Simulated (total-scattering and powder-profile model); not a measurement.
# Reading crystallite size from peak widths: BaCaBO₃F

BaCaBO₃F, triclinic, space group P1 (No. 1), a = 4.489 Å, b = 8.902 Å, c = 9.120 Å, α = 61.1°, β = 89.9° and γ = 89.3° (computed by DFT). The lines were simulated for X-rays of 0.6887 Å with everything equal but the crystallites: large ones, ones of 100 nm and 8 nm, and ones with a microstrain of 0.4 %. The left panel shows the shape that the simulation gives one line, without its neighbours; the right one shows the widths of all lines.

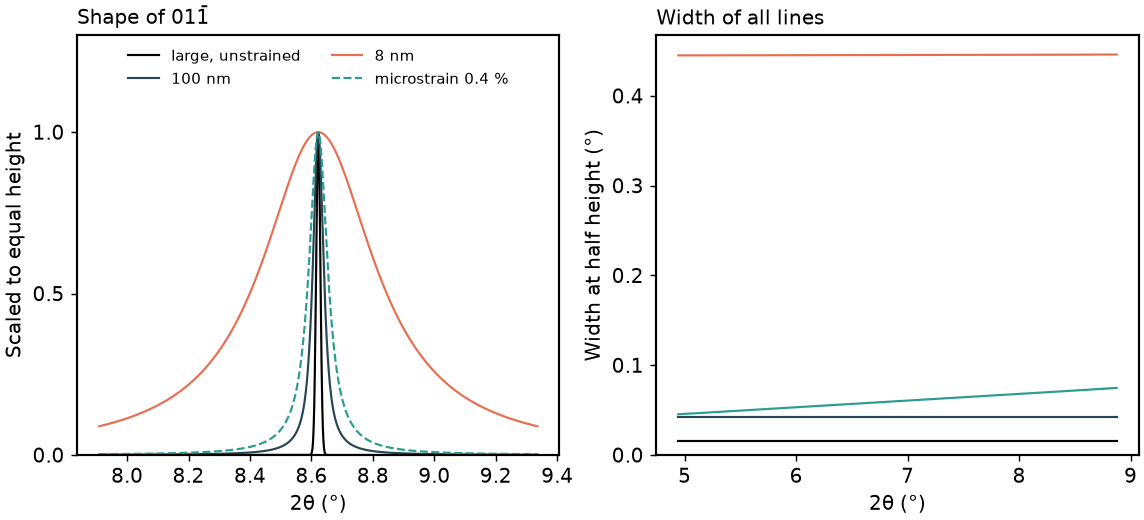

(011̄) at 8.6° is 0.016° wide for large, unstrained crystallites, which is the instrument's share, and 0.446° for crystallites of 8 nm. Scherrer's formula D = 0.9λ/(β cos θ), with the difference of 0.430° as β, gives 8.3 nm, close to the 8 nm put in. Microstrain, a spread of the lattice constants, broadens lines by 4ε tan θ and so acts most at high angles, while the size broadens them by 1/cos θ, nearly evenly at low angles. That difference tells the two apart. The run says nothing on whether this crystal structure is the stable one.
